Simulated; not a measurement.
**AlSi (doublet): trial inputs and their diagnosis at distance Si1–Al2 = 3.828 Å**

2 inputs are run for AlSi (doublet) as typed; the log has to tell whether the result can be used and what must change.

The runs use an electronic-structure code, Gaussian basis; the settings change from run to run.

30 further runs of the same task are left out: 6 for a known fault of the program, 17 that didn't finish, 7 set aside as unsound or not needed.

### 1 The system

The geometry derives from a PBE0/def2-TZVP stationary point (not a proven minimum). One bond is set to the value named and the two fragments are kept rigid.

2 atoms, charge 0, spin multiplicity 2.

Atoms are counted from 1 here; the program's logs count them from 0.

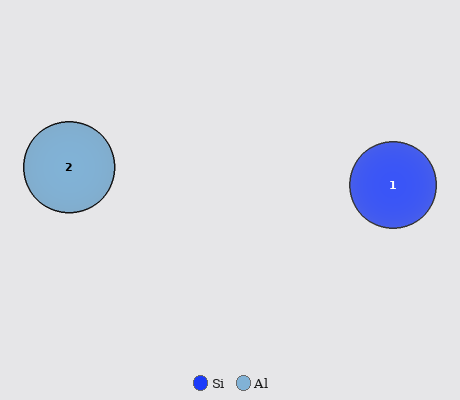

The structure; silicon blue, aluminium light blue; atoms are numbered from 1 in the order of the file.

### 2 Input 1

Contents of in.yaml:

```yaml
crystal:
  periodic: [false, false, false]
  atoms:
    - {symbol: Si, position_ang: [0.000000, 0.000000, 0.000000]}
    - {symbol: Al, position_ang: [0.000000, 0.000000, 3.828000]}
basis:
  gaussian: {orbitals: cc-pVDZ}
magnetization: {spin_polarized: false, initial_magnetization: 1}
correlation: {active_space: {window: {electrons: 1, orbitals: 2}, fixed_orbitals: true, states: [{multiplicity: 2, weights: [1, 1, 0.5, 1]}], root: 0}}
output: {forces: true}
```

Command:

```bash
dft run in.yaml --threads 1 --pin off --events-out ev --progress --plain --max-ram 2393MiB
```

Output:

```text
Functional definition: HF
  name "HF"
  cite "Fock, Z. Phys. 61, 126 (1930) doi:10.1007/BF01340294"
  parent pbe
  exchange = exact_x
  correlation = 0
653 factors; integrals over basis functions are off by at most 1.0e-7 eV
mean field evaluation 1: about -14440.3337 eV, gradient 6.4e0 eV
mean field evaluation 2: about -14440.3440 eV, gradient 6.5e0 eV
mean field evaluation 4: about -14440.8933 eV, gradient 1.7e0 eV
mean field evaluation 8: about -14440.9491 eV, gradient 1.2e-1 eV
mean field evaluation 16: about -14433.4791 eV, gradient 1.4e1 eV
mean field evaluation 32: about -14436.9425 eV, gradient 1.2e1 eV
mean field evaluation 64: about -14440.1765 eV, gradient 4.1e-5 eV
mean field evaluation 96: about -14440.2181 eV, gradient 7.0e-1 eV
mean field evaluation 128: about -14436.6326 eV, gradient 1.5e1 eV
mean field evaluation 160: about -14440.9489 eV, gradient 2.2e-1 eV
mean field evaluation 192: about -14439.4352 eV, gradient 4.9e0 eV
mean field -14440.94936438 eV, -530.6951007140 hartree, gradient 2.9e-6 eV, S^2 0.750000; 16 other end points of the search recorded, 0 dependent functions left out
reference -14440.94936438 eV, -530.6951007140 hartree; 14, 13 occupied and 22, 23 virtual orbitals, 653 factors
Error: 4 states are sought, and the space of determinants holds 2 states of this symmetry and spin
```

Run time: 2.7 s. Hardware: 1 thread of Arm Neoverse N1, shared host.

What is wrong: The run stopped with an error. It says: «4 states are sought, and the space of determinants holds 2 states of this symmetry and spin». Cure: ask for fewer states or enlarge the space.

### 3 Input 2

Contents of in.yaml:

```yaml
crystal:
  periodic: [false, false, false]
  atoms:
    - {symbol: Si, position_ang: [0.000000, 0.000000, 0.000000]}
    - {symbol: Al, position_ang: [0.000000, 0.000000, 3.828000]}
basis:
  gaussian: {orbitals: cc-pVDZ}
magnetization: {spin_polarized: false, initial_magnetization: 1}
correlation: {method: sc_nevpt2, electrons: all, active_space: {window: {electrons: 3, orbitals: 3}, states: [{multiplicity: 2, irrep: 12, weights: [1]}]}}
```

The command is unchanged.

Output:

```text
Functional definition: HF
  name "HF"
  cite "Fock, Z. Phys. 61, 126 (1930) doi:10.1007/BF01340294"
  parent pbe
  exchange = exact_x
  correlation = 0
653 factors; integrals over basis functions are off by at most 1.0e-7 eV
mean field evaluation 1: about -14440.3337 eV, gradient 6.4e0 eV
mean field evaluation 2: about -14440.3440 eV, gradient 6.5e0 eV
mean field evaluation 4: about -14440.8933 eV, gradient 1.7e0 eV
mean field evaluation 8: about -14440.9491 eV, gradient 1.2e-1 eV
mean field evaluation 16: about -14433.4791 eV, gradient 1.4e1 eV
mean field evaluation 32: about -14436.9425 eV, gradient 1.2e1 eV
mean field evaluation 64: about -14440.1765 eV, gradient 4.1e-5 eV
mean field evaluation 96: about -14440.2181 eV, gradient 7.0e-1 eV
mean field evaluation 128: about -14436.6326 eV, gradient 1.5e1 eV
mean field evaluation 160: about -14440.9489 eV, gradient 2.2e-1 eV
mean field evaluation 192: about -14439.4352 eV, gradient 4.9e0 eV
mean field -14440.94936438 eV, -530.6951007140 hartree, gradient 2.9e-6 eV, S^2 0.750000; 16 other end points of the search recorded, 0 dependent functions left out
reference -14440.94936438 eV, -530.6951007140 hartree; 14, 13 occupied and 22, 23 virtual orbitals, 653 factors
Error: the irrep 12 is not accepted for these orbitals, which take A1, B1, B2, A2, or 1 to 4
```

Run time: 2.6 s. Hardware: 1 thread of Arm Neoverse N1, shared host.

**Diagnosis.** The run stopped with an error. The symmetry label isn't in the molecule's group. Fix: name an irrep that the log lists.

### 4 Summary

```
input                level                ended                                                                                        cause   time
    1   CASCI(1,2)/cc-pVDZ  stopped by an error  4 states are sought, and the space of determinants holds 2 states of this symmetry and spin  2.7 s
    2  NEVPT2(3,3)/cc-pVDZ  stopped by an error                                             the symmetry label isn't in the molecule's group  2.6 s
```

2 stopped by an error.
